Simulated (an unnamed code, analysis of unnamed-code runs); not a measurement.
# monolayer ZrS2 with S_Zr

We look for the structure, spin, formation energy and gap states of neutral S_Zr in monolayer ZrS2. Model: a cell of 27 host atoms with 1 Zr taken out and 1 S put in.

Main program and level: unnamed code; plane-wave PAW DFT, PBEsol and LDA; supercells relaxed in a periodic cell with vacuum, the primitive cell and the final single points with the Coulomb interaction cut along the normal.

## Step 1: The starting structure

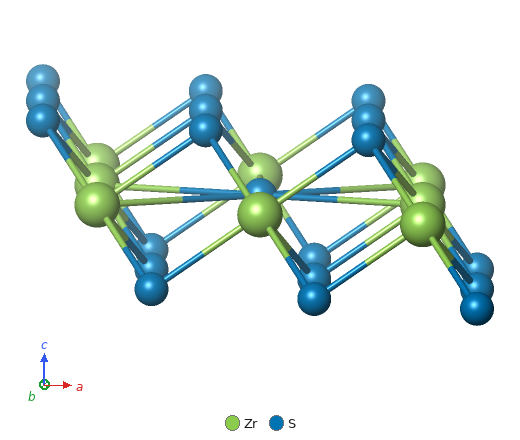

Start, viewed nearly edge on; zirconium green, sulfur blue.

The cell holds 27 atoms: 8 Zr and 19 S. Cell: a = 10.898 Å, b = 10.898 Å, c = 33.000 Å, α = 90.0°, β = 90.0°, γ = 120.0°. It derives from ZrS2 (ZrS2 monolayer (from P-3m1)), repeated 3×3×1. Vacuum lies along c. Nearest the centre at fractional (0.667, 0.667, 0.500): S22 at 0.00 Å, S26 at 2.55 Å, S27 at 2.55 Å, S23 at 2.55 Å, S18 at 2.55 Å, S14 at 2.55 Å, S15 at 2.55 Å, Zr7 at 3.63 Å.

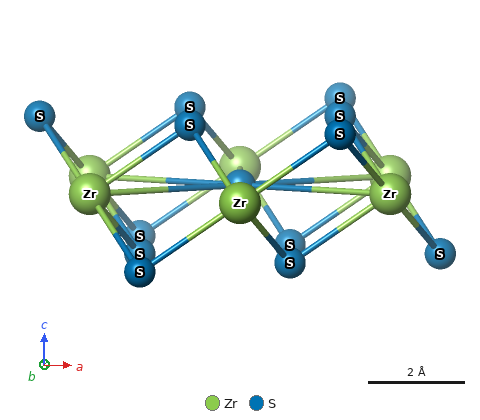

The atoms within 5 Å of the centre.

Coordinates:

```xyz
27
Lattice="10.8980 0.0000 0.0000 -5.4490 9.4379 0.0000 0.0000 0.0000 33.0000" Properties=species:S:1:pos:R:3
Zr   -1.8163    3.1460   16.5000
S     0.0000    2.0973   15.0522
S     1.8163    1.0487   17.9478
Zr   -3.6327    6.2919   16.5000
S    -1.8163    5.2433   15.0522
S     0.0000    4.1946   17.9478
Zr   -5.4490    9.4379   16.5000
S    -3.6327    8.3893   15.0522
S    -1.8163    7.3406   17.9478
Zr    1.8163    3.1460   16.5000
S     3.6327    2.0973   15.0522
S     5.4490    1.0487   17.9478
Zr    0.0000    6.2919   16.5000
S     1.8163    5.2433   15.0522
S     3.6327    4.1946   17.9478
Zr   -1.8163    9.4379   16.5000
S     0.0000    8.3893   15.0522
S     1.8163    7.3406   17.9478
Zr    5.4490    3.1460   16.5000
S     7.2653    2.0973   15.0522
S     9.0816    1.0487   17.9478
S     3.6327    6.2919   16.5000
S     5.4490    5.2433   15.0522
S     7.2653    4.1946   17.9478
Zr    1.8163    9.4379   16.5000
S     3.6327    8.3893   15.0522
S     5.4490    7.3406   17.9478
```

The cell's shortest repeat is 10.9 Å.

## Step 2: The perfect sheet

One layer is cut from the bulk crystal and relaxed, atoms and in-plane cell, with the Coulomb interaction cut along the normal so that the layer doesn't feel its images.

cell/input.yaml reads:

```yaml
crystal:
  lattice:
    - [3.691383, 0.0, 0.0]
    - [-1.845691, 3.196831, 0.0]
    - [0.0, 0.0, 26.874465]
  atoms:
    - { symbol: Zr, position: [0.0, 1.0, 0.5] }
    - { symbol: S, position: [0.3333333, 0.6666667, 0.4465205] }
    - { symbol: S, position: [0.6666667, 0.3333333, 0.5534795] }
  periodic: [true, true, false]
basis:
  ecutwfc: 420
  xc_grid: 2
hamiltonian:
  xc: pbesol
kpoints:
  mp_grid: { grid: [10, 10, 1] }
scf:
  occupations: { method: fermi_dirac, width: 0.02 }
  max_iter: 100
relax:
  f_tol: 0.005
  max_steps: 60
  cell: {}
output:
  forces: true
checkpoint:
  write: "../cell.run"
  compress: false
  write_wavefunctions: false
  write_every: 100000
```

Run with:

```
> dft run input.yaml --threads 4 --pin off --max-ram 9420MiB --backend cpu --events-out ev --progress --plain --runs-dir out
```

Numbers of over 12 decimals in the logs are rounded to 6 here.

Output:

```text
[... repeated set-up lines and file paths are left out, and long positions are rounded to six places ...]
Warning: crystal.periodic: the lattice vector that does not repeat stood 0.000° off the slab's normal, 26.874 Å along it as the deck builds it. [...]
crystal.periodic: the lattice vector that does not repeat stood 0.000° off the slab's normal, 26.874 Å along it as the deck builds it. [...]
Engine: dft, aarch64-unknown-linux-gnu
Pseudopotentials: kind: paw
Pseudopotential: Zr, paw, valence charge 12, recommended cutoff 420 eV (normal), Zr.paw
Pseudopotential: S, paw, valence charge 6, recommended cutoff 420 eV (normal), S.paw
Functional definition: PBEsol
  exchange = pbesol_x
  correlation = pbesol_c
Crystal: 3 atoms, lattice volume = 348.699 Å³
Basis set: ecut = 420 eV, 6807 PW (Γ), exchange–correlation on 50×50×400 points (8 copies of the dense FFT grid, shifted against one another)
Bands: 16, of which v1, the nominal top of the filled ones, is band 12 counted from 1 (11 counted from 0)
Symmetry: 12 space group operations
Space group: P-3m1 (ITA 164), of the structure as read, at distance tolerance 7.0e-5 Å
k-points: 14 of 100
Non-local potential: Zr, projectors of the file, l = 0: 3, l = 1: 2, l = 2: 2, l = 3: 2
Non-local potential: S, projectors of the file, l = 0: 2, l = 1: 2, l = 2: 2
PAW form: soft (Blöchl's): semilocal exchange-correlation on the pseudo side does not see the compensation charge
PAW frozen core: Zr, regenerated for the run's functional, and the local potential with it (the file was generated under x = pbe(κ = 0.804, μ = 0.219515), c = pbe(β = 0.066725))
PAW frozen core: S, regenerated for the run's functional, and the local potential with it (the file was generated under x = pbe(κ = 0.804, μ = 0.219515), c = pbe(β = 0.066725))
PAW one-centre angular grid: Zr, 590 points (default); XC on 64 Gauss nodes
PAW one-centre angular grid: S, 110 points (default); XC on 64 Gauss nodes
Initial density: superposition of atomic densities (neutral atoms: chi_scale 0, normalization atom), corrected by the library's trained network
Initial wavefunctions: pseudopotential atomic-orbital guess
Functional: x = pbesol(κ = 0.804, μ = 0.123457), c = pbesol(β = 0.046)
SCF iter   1: F=—  HF=-5903.101713 eV  |F-HF|=—  |Δ(HF+E_count)|=         —  Δρ=2.48e-3  dr2=4.20e-2  ethr=1.77e-3  ⟨swp⟩=13.5  Hψ=2078  notcnv=0
preconditioner: auto → none  [insulator: Δε(μ)=1.083 eV  Ē_g=7.597 eV  σ=0.020 eV  W_gap=1.00  n_scr=16 (ndim 8)  ℏωp=8.0 eV  f_vac=0.772  D(μ)=0.00/eV (n_scr^D=0)  ε∞_Penn≈2.1]
SCF iter   2: F=—  HF=-5903.102416 eV  |F-HF|=—  |Δ(HF+E_count)|=   7.02e-4  Δρ=2.01e-3  dr2=4.56e-2  ethr=1.75e-4  ⟨swp⟩=4.7  Hψ=697  notcnv=0
[...]
relax step   1: F+E_penalty+E_count = -5903.09398893 eV  Δ(F+E_penalty+E_count) = +0.000e0 eV  max|allowed force component| = 1.897e-1 eV/Å  Δτ_max = 0.0000 Å  P = -1.850 N/m  Ω = 348.699 Å³  fix = [c, alpha, beta]  reactions: c -0.000 N/m  (7 SCF iters, dr2 threshold 1.00e-7 eV, accepted)
[...]
relax step   2: F+E_penalty+E_count = -5903.11164949 eV  Δ(F+E_penalty+E_count) = -1.766e-2 eV  max|allowed force component| = 1.556e-1 eV/Å  Δτ_max = 0.0057 Å  P = +0.251 N/m  Ω = 338.810 Å³  energy of the carried Pulay correction = +1.764e-4 eV  fix = [c, alpha, beta]  reactions: c +0.000 N/m  (6 SCF iters, dr2 threshold 3.00e-7 eV, accepted)
[...]
relax step   5: F+E_penalty+E_count = -5903.11373410 eV  Δ(F+E_penalty+E_count) = +1.787e-4 eV  max|allowed force component| = 2.629e-3 eV/Å  Δτ_max = 0.0000 Å  P = +0.026 N/m  Ω = 337.692 Å³  fix = [c, alpha, beta]  reactions: c +0.000 N/m  stress off target by 2.57e-2 N/m on what of the cell is left free  SCF on the basis re-selected at this cell (its energy is not comparable with the rows above)  (6 SCF iters)
basis re-selected at this cell: Δ(F+E_penalty+E_count) = +1.787e-4 eV, ΔP = -0.001 N/m vs the last step (what re-selecting the basis moved, of the pressure what is left beyond the Pulay correction that the steps carried, after the strain that the cell walked [...]
SCF converged after 6 iterations
Free energy (F): -5903.113734 eV
Harris-Foulkes:  -5903.113734 eV  (|F-HF|=6.37e-12)
Internal energy: -5903.113734 eV  (E = F + TS)
E sigma→0 (E₀):  -5903.113734 eV
Fermi energy:    -5.865735 eV
--- Per-component energies (eV) ---
  E_band       = -484.528552
  E_kinetic    = 546.845059
  E_local      = -28575.101988  (includes V_loc(G=0)·N_el)
  E_nonlocal   = 136.645928
  E_hartree    = 13931.776522
  E_xc         = -353.434082
  E_vxc        = -365.896187  (∫ρ·V_xc dr)
  E_paw        = -4067.733252  (= ΣΔE_a)
  E_vpaw       = -90.574337  (= ΣTr[D̂ρ^β])
  E_aug_tail   = 0.000025  (compensation charges beyond the density's cutoff)
  E_ewald      = 12477.598434
  E_core_change = 0.289619  (= ΣΔE_core)
  E_smearing   = -0.000000  (= −TS)
  E_closure    = -0.000000  (closes the sum)
  Σ components = -5903.113734   (vs F -5903.113734, Δ=0.00e0)
--- Forces (eV/Å), atoms counted from 1 ---
  atom   1  Zr     0.00000000    -0.00000000     0.00000000
  atom   2  S     -0.00000000    -0.00000000    -0.00262925
  atom   3  S      0.00000000     0.00000000     0.00262925
  max |Σ_I F_I| component: 1.85e-17 eV/Å
--- 2D stress c σ (N/m, compression-positive) ---
        0.025726       0.000000       0.000000
        0.000000       0.025726      -0.000000
        0.000000      -0.000000       0.000000
  P = ½ c Tr σ = 0.0257 N/m
--- Relaxed structure (4 steps of the walk, 4 accepted, 1 SCFs on fresh bases) ---
  F+E_penalty+E_count = -5903.11373410 eV   max|allowed force component| = 2.629e-3 eV/Å   (the final SCF, on the basis selected at the relaxed cell)
  cell:  # Å, volume = 337.6920 Å³
    - [3.632655, -2.840824921906978e-7, 0]
    - [-1.816327, 3.145972, 0]
    - [0, 0, 29.54893180387]
  atoms:
    - { symbol: Zr, position: [0, 1.0, 0.454745] }
    - { symbol: S, position: [0.333333, 0.666667, 0.405749] }
    - { symbol: S, position: [0.666667, 0.333333, 0.503741] }
```

Run time: 8.3 s. Hardware: 4 threads of Arm Neoverse V1, shared host; peak memory 0.61 GiB.

The in-plane vectors went from 3.691 and 3.691 Å, as in the bulk, to 3.633 and 3.633 Å; the layer is 2.90 Å thick between its outer atoms.

## Step 3: Does the sheet stay flat and symmetric?

The defect-free supercell is relaxed from atoms displaced by 0.08 Å at random. A buckling or a charge-density wave of the sheet itself would otherwise be counted to the defect.

pristine.relax/input.yaml reads:

```yaml
crystal:
  lattice:
    - [10.897965383, -8.522e-07, 0.0]
    - [-5.4489819534, 9.4379152974, 0.0]
    - [0.0, 0.0, 15.0]
  atoms:
    - { symbol: Zr, position: [0.0, 0.3333333333, 0.5] }
    - { symbol: S, position: [0.1111111111, 0.2222222222, 0.4034820293] }
    - { symbol: S, position: [0.2222222222, 0.1111111111, 0.5965179707] }
    - { symbol: Zr, position: [0.0, 0.6666666667, 0.5] }
[... 17 atom lines left out ...]
    - { symbol: Zr, position: [0.6666666667, 0.6666666667, 0.5] }
    - { symbol: S, position: [0.7777777778, 0.5555555556, 0.4034820293] }
    - { symbol: S, position: [0.8888888889, 0.4444444444, 0.5965179707] }
    - { symbol: Zr, position: [0.6666666667, 1.0, 0.5] }
    - { symbol: S, position: [0.7777777778, 0.8888888889, 0.4034820293] }
    - { symbol: S, position: [0.8888888889, 0.7777777778, 0.5965179707] }
basis:
  ecutwfc: 420
  xc_grid: 2
hamiltonian:
  xc: pbesol
kpoints:
  mp_grid: { grid: [2, 2, 1] }
scf:
  occupations: { method: fermi_dirac, width: 0.01 }
  max_iter: 100
output:
  forces: true
relax:
  f_tol: 0.015
  max_steps: 100
  random_displacement: { amplitude: 0.08, seed: 4607 }
```

Output:

```text
[...]
Crystal: 27 atoms, lattice volume = 1542.811 Å³
Basis set: ecut = 420 eV, 30183 PW (Γ), exchange–correlation on 150×150×216 points (8 copies of the dense FFT grid, shifted against one another)
Bands: 135, of which v1, the nominal top of the filled ones, is band 108 counted from 1 (107 counted from 0)
Symmetry: 1 space group operations
k-points: 4
[...]
SCF iter   1: F=—  HF=-53127.267802 eV  |F-HF|=—  |Δ(HF+E_count)|=         —  Δρ=3.20e-3  dr2=3.04e-1  ethr=1.77e-3  ⟨swp⟩=7.0  Hψ=2286  notcnv=0  defer=44
[...]
SCF iter   8: F=-53127.212839 eV  HF=-53127.212839 eV  |F-HF|=7.41e-9  |Δ(HF+E_count)|=   1.40e-7  Δρ=4.47e-6  dr2=5.96e-7  ethr=2.60e-9  ⟨swp⟩=4.0  Hψ=1476  notcnv=0
SCF 1 converged in 8 iterations: F = -53127.212839 eV  dr2 = 5.96e-7
[...]
- { symbol: Zr, position: [-0.000354, 0.666360, 0.499905] }
    - { symbol: S, position: [0.110724, 0.555336, 0.403290] }
    - { symbol: S, position: [0.221792, 0.444179, 0.596228] }
    - { symbol: Zr, position: [-0.000355, 0.999717, 0.499630] }
    - { symbol: S, position: [0.110736, 0.888505, 0.403269] }
    - { symbol: S, position: [0.221941, 0.777561, 0.596227] }
    - { symbol: Zr, position: [0.332979, 0.333065, 0.499928] }
    - { symbol: S, position: [0.444126, 0.222049, 0.403341] }
    - { symbol: S, position: [0.555105, 0.110787, 0.596246] }
    - { symbol: Zr, position: [0.333002, 0.666403, 0.499723] }
[...]
- { symbol: Zr, position: [0.332957, 0.999712, 0.499646] }
[...]
- { symbol: Zr, position: [0.666283, 0.333027, 0.499824] }
[...]
- { symbol: Zr, position: [0.666342, 0.666396, 0.499580] }
    - { symbol: S, position: [0.777491, 0.555222, 0.403310] }
    - { symbol: S, position: [0.888554, 0.444073, 0.596254] }
    - { symbol: Zr, position: [0.666312, 0.999729, 0.499870] }
    - { symbol: S, position: [0.777383, 0.888670, 0.403218] }
    - { symbol: S, position: [0.888453, 0.777536, 0.596175] }
[key lines of the parts left out:]
SCF converged after 7 iterations
Free energy (F): -53127.920729 eV
Fermi energy:    -0.594093 eV
```

Run time: 64 s. Hardware: 4 threads; peak memory 4.1 GiB; 4.1 min of CPU time.

A first try of the k-points missed the dense mesh's energy by 64 meV an atom, so the mesh was refined. At a 2×2×1 Γ-centred mesh the symmetric supercell lies within 4 meV an atom of the primitive cell's dense mesh.

It returns to the energy of the symmetric cell, so the symmetric sheet is kept as the host.

## Step 4: Band edges against the vacuum level

With the interaction cut along the normal, the potential far from the sheet is the zero of energy, so band edges and defect states of different cells share one scale, as long as a cell has no dipole along the normal.

host/input.yaml reads:

```yaml
crystal:
  lattice:
    - [3.6326551277, -2.841e-07, 0.0]
    - [-1.8163273178, 3.1459717658, 0.0]
    - [0.0, 0.0, 33.0]
  atoms:
    - { symbol: Zr, position: [0.0, 1.0, 0.5] }
    - { symbol: S, position: [0.3333333333, 0.6666666667, 0.4561281952] }
    - { symbol: S, position: [0.6666666667, 0.3333333333, 0.5438718048] }
  periodic: [true, true, false]
basis:
  ecutwfc: 420
  xc_grid: 2
hamiltonian:
  xc: pbesol
kpoints:
  mp_grid: { grid: [6, 6, 1] }
  band_path: { path: [VBM, CBM], npoints: 1 }
scf:
  occupations: { method: fixed }
  max_iter: 100
output:
  forces: true
  eigenvalues: true
  write_potential: true
  volumetric_format: npy
```

Output:

```text
[...]
Crystal: 3 atoms, lattice volume = 377.132 Å³
Basis set: ecut = 420 eV, 7287 PW (Γ), exchange–correlation on 50×50×450 points (8 copies of the dense FFT grid, shifted against one another)
Bands: 16, of which v1, the nominal top of the filled ones, is band 12 counted from 1 (11 counted from 0)
Symmetry: 12 space group operations
[...]
k-points: 7 of 36
[...]
SCF iter   1: F=—  HF=-5903.107837 eV  |F-HF|=—  |Δ(HF+E_count)|=         —  Δρ=2.14e-3  dr2=3.24e-2  ethr=1.77e-3  ⟨swp⟩=7.1  Hψ=719  notcnv=0  defer=13
[...]
SCF iter   7: F=-5903.102296 eV  HF=-5903.102296 eV  |F-HF|=3.85e-9  |Δ(HF+E_count)|=   1.08e-7  Δρ=8.30e-7  dr2=4.99e-9  ethr=4.17e-10  ⟨swp⟩=24.6  Hψ=1412  notcnv=0
SCF 1 converged in 7 iterations: F = -5903.102296 eV  dr2 = 4.99e-9
[...]
NSCF: frozen V_eff on 7 k-points
[...]
WARN: The output density's exchange-correlation potential varies sharply where the density is thin. Do not read a vacuum level from v_tot or v_xc, or from such a field of the output density. [...]
SCF converged after 7 iterations
Free energy (F): -5903.102296 eV
[...]
Internal energy: -5903.102296 eV  (E = F + TS)
E sigma→0 (E₀):  -5903.102296 eV
Fermi energy:    -6.375083 eV
[...]
--- Forces (eV/Å), atoms counted from 1 ---
  atom   1  Zr    -0.00000000     0.00000000     0.00000000
  atom   2  S     -0.00000000     0.00000000     0.00825610
  atom   3  S     -0.00000000    -0.00000000    -0.00825610
  max |Σ_I F_I| component: 5.55e-17 eV/Å
--- Band table (eV; the first three rows and the last of 7) ---
[...]
[... further k-points left out ...]
```

Elapsed: 2.8 s, on 4 threads; peak memory 0.59 GiB; 9.6 s of CPU time.

The band edges were searched for over the zone, on the density of this mesh. The valence top lies 6.38 eV and the conduction bottom 5.34 eV below the vacuum level: a gap of 1.03 eV.

(Continued in part 2 of 3.)

[Logs are printed without paths, hosts, clocks, repeated set-up lines and the standing remarks that a program may print on its own settings, such as how far it seeks lower states.]

[Hosts, paths, dates, database ids (printed as entryN), source tags and the programs' standing remarks are cut or masked in the printed files.]

[Maps of the electrostatic potential energy from the unnamed code leave out the sawtooth potential of an applied field or a dipole correction, so their vacuum need not be flat.]
